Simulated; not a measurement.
# BSiHO (triplet): wB97M-V, B2PLYP over vertical spin and charge gaps, def2-QZVPP

Aim: run BSiHO (triplet) with these functionals over vertical spin and charge gaps, and hold them against the top wave-function level at the same points.

Method: def2-QZVPP, all electrons in the functionals, frozen cores in the correlation of double hybrids and RPA; program: unnamed code, Gaussian basis.

The runs, in order: wB97M-V, B2PLYP, at charge 0, triplet; charge 0, singlet; charge 0, quintet; charge 1, doublet; charge 1, quartet.

2 further runs of the same task are left out: 2 set aside as unsound or not needed.

## 1. The geometry

The geometry is a PBE0/def2-TZVP stationary point (not a proven minimum).

4 atoms, charge 0, spin multiplicity 3.

Atoms are counted from 1 here; the program's logs count them from 0.

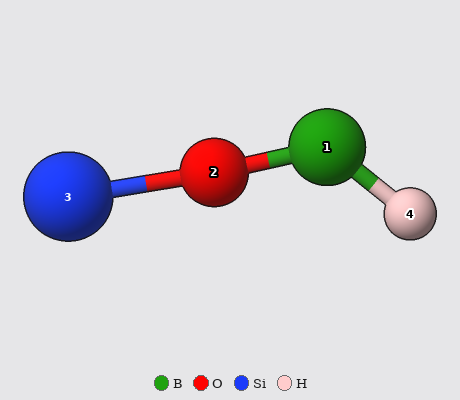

The geometry (boron green, oxygen red, silicon blue, hydrogen pink); atoms are numbered from 1 in the order of the file.

No dispersion term is added; wB97M-V holds VV10 nonlocal correlation.

The geometry shown and the zero of energy belong to the point charge 0, triplet. The yardstick, UCCSD(T), and other wave-function levels (R restricted, U unrestricted, valence and pair active spaces) come from earlier runs.

## 2. wB97M-V, charge 0, triplet

in.yaml

```yaml
crystal:
  periodic: [false, false, false]
  atoms:
    - {symbol: B, position_ang: [0.000012, -0.289616, 0.856663]}
    - {symbol: O, position_ang: [-0.000018, -0.171632, -0.439229]}
    - {symbol: Si, position_ang: [0.000003, -0.114843, -2.099559]}
    - {symbol: H, position_ang: [0.000004, 0.576091, 1.682126]}
basis:
  gaussian: {orbitals: "def2-QZVPP.json"}
magnetization: {spin_polarized: true, initial_magnetization: 2}
hamiltonian: {xc: {name: wB97M-V}}
output: {orbitals: {seedname: orbitals}}
```

Run with:

```
dft run in.yaml --threads 1 --pin off --events-out ev --progress --plain --max-ram 2393MiB
```

The program printed:

```text
Functional definition: wB97M-V
  name "wB97M-V"
  cite "Mardirossian & Head-Gordon, J. Chem. Phys. 144, 214110 (2016) doi:10.1063/1.4952647"
  cite "Becke, J. Chem. Phys. 107, 8554 (1997) doi:10.1063/1.475007"
  cite "Vydrov & Van Voorhis, J. Chem. Phys. 133, 244103 (2010) doi:10.1063/1.3521275"
  # Of w^i u^j: cxij and so on, Table III.
  parameter omega = 0.3/bohr
  parameter cx = 0.15
  parameter cx01 = 1.007
  parameter cx10 = 0.259
  parameter css00 = 0.443
  parameter css04 = -1.437
  parameter css10 = -4.535
  parameter css20 = -3.390
  parameter css43 = 4.278
  parameter cos00 = 1.000
  parameter cos10 = 1.358
  parameter cos20 = 2.924
  parameter cos21 = -8.812
  parameter cos60 = -1.390
  parameter cos61 = 9.142
  parameter b = 6.0
  parameter c = 0.01
  gx(w, u) = 1 - cx + cx01*u + cx10*w
  gss(w, u) = css00 + css04*u^4 + css10*w + css20*w^2 + css43*w^4*u^3
  gos(w, u) = cos00 + cos10*w + (cos20 + cos21*u)*w^2 + (cos60 + cos61*u)*w^6
  exchange = spin_sum(e_x_unif_sr(omega)*gx(b97_w, b97_u_x)) + cx*exact_x_sr(omega) + exact_x_lr(omega)
  correlation = spin_sum(e_c_pw_mod_same_spin*gss(b97_w, b97_u_same))
      + integral(e_c_pw_mod_opposite_spin*gos(b97_w_opposite, b97_u_opposite)) + vv10(b, c)
790 factors; their error is unknown
193 factors; integrals over basis functions are off by at most 6.5e-5 eV
mean field evaluation 1: about -10610.9793 eV, gradient 3.4e1 eV
mean field evaluation 2: about -10607.8745 eV, gradient 4.7e1 eV
mean field evaluation 4: about -10615.2407 eV, gradient 1.1e0 eV
mean field evaluation 8: about -10615.2600 eV, gradient 5.2e-2 eV
mean field evaluation 16: about -10615.2622 eV, gradient 2.8e-4 eV
mean field -10615.26215271 eV, -390.1036888290 hartree, gradient 1.4e-5 eV, S^2 2.007415; 2 other end points of the search recorded, 0 dependent functions left out
reference -10615.26219812 eV, -390.1036904977 hartree; 15, 13 occupied and 199, 201 virtual orbitals, 790 factors
Total energy: -10615.26219812 eV, -390.1036904977 hartree
```

Run time: 59 s. Hardware: 1 thread of Arm Neoverse V1, shared host; peak memory 0.73 GiB.

From the report: ⟨S²⟩ of the determinant 2.007 (pure triplet: 2.00).

## 3. wB97M-V, charge 0, singlet

in.yaml, as its differences from that of step 2:

```diff
@@ -9,3 +9,3 @@
   gaussian: {orbitals: "def2-QZVPP.json"}
-magnetization: {spin_polarized: true, initial_magnetization: 2}
+magnetization: {spin_polarized: true, initial_magnetization: 0}
 hamiltonian: {xc: {name: wB97M-V}}
```

Same command.

The program printed:

```text
Functional definition: wB97M-V
  name "wB97M-V"
  cite "Mardirossian & Head-Gordon, J. Chem. Phys. 144, 214110 (2016) doi:10.1063/1.4952647"
  cite "Becke, J. Chem. Phys. 107, 8554 (1997) doi:10.1063/1.475007"
  cite "Vydrov & Van Voorhis, J. Chem. Phys. 133, 244103 (2010) doi:10.1063/1.3521275"
  # Of w^i u^j: cxij and so on, Table III.
  parameter omega = 0.3/bohr
  parameter cx = 0.15
  parameter cx01 = 1.007
  parameter cx10 = 0.259
  parameter css00 = 0.443
  parameter css04 = -1.437
  parameter css10 = -4.535
  parameter css20 = -3.390
  parameter css43 = 4.278
  parameter cos00 = 1.000
  parameter cos10 = 1.358
  parameter cos20 = 2.924
  parameter cos21 = -8.812
  parameter cos60 = -1.390
  parameter cos61 = 9.142
  parameter b = 6.0
  parameter c = 0.01
  gx(w, u) = 1 - cx + cx01*u + cx10*w
  gss(w, u) = css00 + css04*u^4 + css10*w + css20*w^2 + css43*w^4*u^3
  gos(w, u) = cos00 + cos10*w + (cos20 + cos21*u)*w^2 + (cos60 + cos61*u)*w^6
  exchange = spin_sum(e_x_unif_sr(omega)*gx(b97_w, b97_u_x)) + cx*exact_x_sr(omega) + exact_x_lr(omega)
  correlation = spin_sum(e_c_pw_mod_same_spin*gss(b97_w, b97_u_same))
      + integral(e_c_pw_mod_opposite_spin*gos(b97_w_opposite, b97_u_opposite)) + vv10(b, c)
790 factors; their error is unknown
193 factors; integrals over basis functions are off by at most 6.5e-5 eV
mean field evaluation 1: about -10605.4546 eV, gradient 4.0e1 eV
mean field evaluation 2: about -10586.4421 eV, gradient 7.8e1 eV
mean field evaluation 4: about -10614.4273 eV, gradient 3.0e0 eV
mean field evaluation 8: about -10614.5131 eV, gradient 1.2e-1 eV
mean field evaluation 16: about -10614.5154 eV, gradient 2.0e-3 eV
mean field evaluation 32: about -10615.1826 eV, gradient 1.8e-1 eV
mean field evaluation 64: about -10615.0752 eV, gradient 1.2e-2 eV
mean field -10615.18463728 eV, -390.1008401894 hartree, gradient 4.3e-6 eV, S^2 1.003609; 7 other end points of the search recorded, 0 dependent functions left out
reference -10615.18468278 eV, -390.1008418617 hartree; 14, 14 occupied and 200, 200 virtual orbitals, 790 factors
Total energy: -10615.18468278 eV, -390.1008418617 hartree
```

Wall time 3.1 min (1 thread of Arm Neoverse V1, shared host); peak memory 0.8 GiB.

From the report: ⟨S²⟩ of the determinant 1.004 (pure singlet: 0.00). The determinant is far from a pure spin state, so its energy mixes those of several spin states (harmless only where they are near-degenerate, as at dissociation).

From charge 0, triplet: +1.8 kcal/mol.

## 4. wB97M-V, charge 0, quintet

in.yaml, as its differences from that of step 3:

```diff
@@ -9,3 +9,3 @@
   gaussian: {orbitals: "def2-QZVPP.json"}
-magnetization: {spin_polarized: true, initial_magnetization: 0}
+magnetization: {spin_polarized: true, initial_magnetization: 4}
 hamiltonian: {xc: {name: wB97M-V}}
```

Same command.

The program printed:

```text
Functional definition: wB97M-V
  name "wB97M-V"
  cite "Mardirossian & Head-Gordon, J. Chem. Phys. 144, 214110 (2016) doi:10.1063/1.4952647"
  cite "Becke, J. Chem. Phys. 107, 8554 (1997) doi:10.1063/1.475007"
  cite "Vydrov & Van Voorhis, J. Chem. Phys. 133, 244103 (2010) doi:10.1063/1.3521275"
  # Of w^i u^j: cxij and so on, Table III.
  parameter omega = 0.3/bohr
  parameter cx = 0.15
  parameter cx01 = 1.007
  parameter cx10 = 0.259
  parameter css00 = 0.443
  parameter css04 = -1.437
  parameter css10 = -4.535
  parameter css20 = -3.390
  parameter css43 = 4.278
  parameter cos00 = 1.000
  parameter cos10 = 1.358
  parameter cos20 = 2.924
  parameter cos21 = -8.812
  parameter cos60 = -1.390
  parameter cos61 = 9.142
  parameter b = 6.0
  parameter c = 0.01
  gx(w, u) = 1 - cx + cx01*u + cx10*w
  gss(w, u) = css00 + css04*u^4 + css10*w + css20*w^2 + css43*w^4*u^3
  gos(w, u) = cos00 + cos10*w + (cos20 + cos21*u)*w^2 + (cos60 + cos61*u)*w^6
  exchange = spin_sum(e_x_unif_sr(omega)*gx(b97_w, b97_u_x)) + cx*exact_x_sr(omega) + exact_x_lr(omega)
  correlation = spin_sum(e_c_pw_mod_same_spin*gss(b97_w, b97_u_same))
      + integral(e_c_pw_mod_opposite_spin*gos(b97_w_opposite, b97_u_opposite)) + vv10(b, c)
790 factors; their error is unknown
193 factors; integrals over basis functions are off by at most 6.5e-5 eV
mean field evaluation 1: about -10606.9331 eV, gradient 3.2e1 eV
mean field evaluation 2: about -10605.3092 eV, gradient 4.1e1 eV
mean field evaluation 4: about -10610.9967 eV, gradient 1.4e0 eV
mean field evaluation 8: about -10611.0351 eV, gradient 6.9e-2 eV
mean field evaluation 16: about -10611.0374 eV, gradient 1.7e-4 eV
mean field -10611.03743933 eV, -389.9484334760 hartree, gradient 5.6e-5 eV, S^2 6.002708; 0 other end points of the search recorded, 0 dependent functions left out
reference -10611.03748203 eV, -389.9484350452 hartree; 16, 12 occupied and 198, 202 virtual orbitals, 790 factors
Total energy: -10611.03748203 eV, -389.9484350452 hartree
```

Run time: 22 s. Hardware: 1 thread of Arm Neoverse V1, shared host; peak memory 0.57 GiB.

From the report: ⟨S²⟩ of the determinant 6.003 (pure quintet: 6.00).

From charge 0, triplet: +97.4 kcal/mol.

## 5. wB97M-V, charge 1, doublet

in.yaml, as its differences from that of step 4:

```diff
@@ -9,3 +9,4 @@
   gaussian: {orbitals: "def2-QZVPP.json"}
-magnetization: {spin_polarized: true, initial_magnetization: 4}
+total_charge: 1
+magnetization: {spin_polarized: true, initial_magnetization: 1}
 hamiltonian: {xc: {name: wB97M-V}}
```

Same command.

The program printed:

```text
Functional definition: wB97M-V
  name "wB97M-V"
  cite "Mardirossian & Head-Gordon, J. Chem. Phys. 144, 214110 (2016) doi:10.1063/1.4952647"
  cite "Becke, J. Chem. Phys. 107, 8554 (1997) doi:10.1063/1.475007"
  cite "Vydrov & Van Voorhis, J. Chem. Phys. 133, 244103 (2010) doi:10.1063/1.3521275"
  # Of w^i u^j: cxij and so on, Table III.
  parameter omega = 0.3/bohr
  parameter cx = 0.15
  parameter cx01 = 1.007
  parameter cx10 = 0.259
  parameter css00 = 0.443
  parameter css04 = -1.437
  parameter css10 = -4.535
  parameter css20 = -3.390
  parameter css43 = 4.278
  parameter cos00 = 1.000
  parameter cos10 = 1.358
  parameter cos20 = 2.924
  parameter cos21 = -8.812
  parameter cos60 = -1.390
  parameter cos61 = 9.142
  parameter b = 6.0
  parameter c = 0.01
  gx(w, u) = 1 - cx + cx01*u + cx10*w
  gss(w, u) = css00 + css04*u^4 + css10*w + css20*w^2 + css43*w^4*u^3
  gos(w, u) = cos00 + cos10*w + (cos20 + cos21*u)*w^2 + (cos60 + cos61*u)*w^6
  exchange = spin_sum(e_x_unif_sr(omega)*gx(b97_w, b97_u_x)) + cx*exact_x_sr(omega) + exact_x_lr(omega)
  correlation = spin_sum(e_c_pw_mod_same_spin*gss(b97_w, b97_u_same))
      + integral(e_c_pw_mod_opposite_spin*gos(b97_w_opposite, b97_u_opposite)) + vv10(b, c)
790 factors; their error is unknown
193 factors; integrals over basis functions are off by at most 6.5e-5 eV
mean field evaluation 1: about -10593.1830 eV, gradient 6.7e1 eV
mean field evaluation 2: about -10546.4242 eV, gradient 1.2e2 eV
mean field evaluation 4: about -10608.3490 eV, gradient 3.1e0 eV
mean field evaluation 8: about -10608.5073 eV, gradient 1.7e-1 eV
mean field evaluation 16: about -10608.5128 eV, gradient 1.2e-3 eV
mean field -10608.51278987 eV, -389.8556543194 hartree, gradient 2.2e-5 eV, S^2 0.762335; 2 other end points of the search recorded, 0 dependent functions left out
reference -10608.51283932 eV, -389.8556561368 hartree; 14, 13 occupied and 200, 201 virtual orbitals, 790 factors
Total energy: -10608.51283932 eV, -389.8556561368 hartree
```

Run time: 54 s. Hardware: 1 thread of Arm Neoverse V1, shared host; peak memory 0.73 GiB.

From the report: ⟨S²⟩ of the determinant 0.762 (pure doublet: 0.75).

From charge 0, triplet: +155.6 kcal/mol.

## 6. wB97M-V, charge 1, quartet

in.yaml, as its differences from that of step 5:

```diff
@@ -10,3 +10,3 @@
 total_charge: 1
-magnetization: {spin_polarized: true, initial_magnetization: 1}
+magnetization: {spin_polarized: true, initial_magnetization: 3}
 hamiltonian: {xc: {name: wB97M-V}}
```

Launched as before.

The program printed:

```text
Functional definition: wB97M-V
  name "wB97M-V"
  cite "Mardirossian & Head-Gordon, J. Chem. Phys. 144, 214110 (2016) doi:10.1063/1.4952647"
  cite "Becke, J. Chem. Phys. 107, 8554 (1997) doi:10.1063/1.475007"
  cite "Vydrov & Van Voorhis, J. Chem. Phys. 133, 244103 (2010) doi:10.1063/1.3521275"
  # Of w^i u^j: cxij and so on, Table III.
  parameter omega = 0.3/bohr
  parameter cx = 0.15
  parameter cx01 = 1.007
  parameter cx10 = 0.259
  parameter css00 = 0.443
  parameter css04 = -1.437
  parameter css10 = -4.535
  parameter css20 = -3.390
  parameter css43 = 4.278
  parameter cos00 = 1.000
  parameter cos10 = 1.358
  parameter cos20 = 2.924
  parameter cos21 = -8.812
  parameter cos60 = -1.390
  parameter cos61 = 9.142
  parameter b = 6.0
  parameter c = 0.01
  gx(w, u) = 1 - cx + cx01*u + cx10*w
  gss(w, u) = css00 + css04*u^4 + css10*w + css20*w^2 + css43*w^4*u^3
  gos(w, u) = cos00 + cos10*w + (cos20 + cos21*u)*w^2 + (cos60 + cos61*u)*w^6
  exchange = spin_sum(e_x_unif_sr(omega)*gx(b97_w, b97_u_x)) + cx*exact_x_sr(omega) + exact_x_lr(omega)
  correlation = spin_sum(e_c_pw_mod_same_spin*gss(b97_w, b97_u_same))
      + integral(e_c_pw_mod_opposite_spin*gos(b97_w_opposite, b97_u_opposite)) + vv10(b, c)
790 factors; their error is unknown
193 factors; integrals over basis functions are off by at most 6.5e-5 eV
mean field evaluation 1: about -10579.1059 eV, gradient 7.0e1 eV
mean field evaluation 2: about -10457.7851 eV, gradient 1.6e2 eV
mean field evaluation 4: about -10602.7211 eV, gradient 1.2e1 eV
mean field evaluation 8: about -10604.1964 eV, gradient 5.1e-1 eV
mean field evaluation 16: about -10604.2182 eV, gradient 1.0e-2 eV
mean field evaluation 32: about -10604.0472 eV, gradient 2.4e0 eV
mean field -10604.21824942 eV, -389.6978328688 hartree, gradient 3.8e-5 eV, S^2 3.762980; 4 other end points of the search recorded, 0 dependent functions left out
reference -10604.21829658 eV, -389.6978346020 hartree; 15, 12 occupied and 199, 202 virtual orbitals, 790 factors
Total energy: -10604.21829658 eV, -389.6978346020 hartree
```

It took 32 s on 1 thread of Arm Neoverse V1, shared host; peak memory 0.58 GiB.

From the report: ⟨S²⟩ of the determinant 3.763 (pure quartet: 3.75).

From charge 0, triplet: +254.7 kcal/mol.

[end of part 1 of 2]
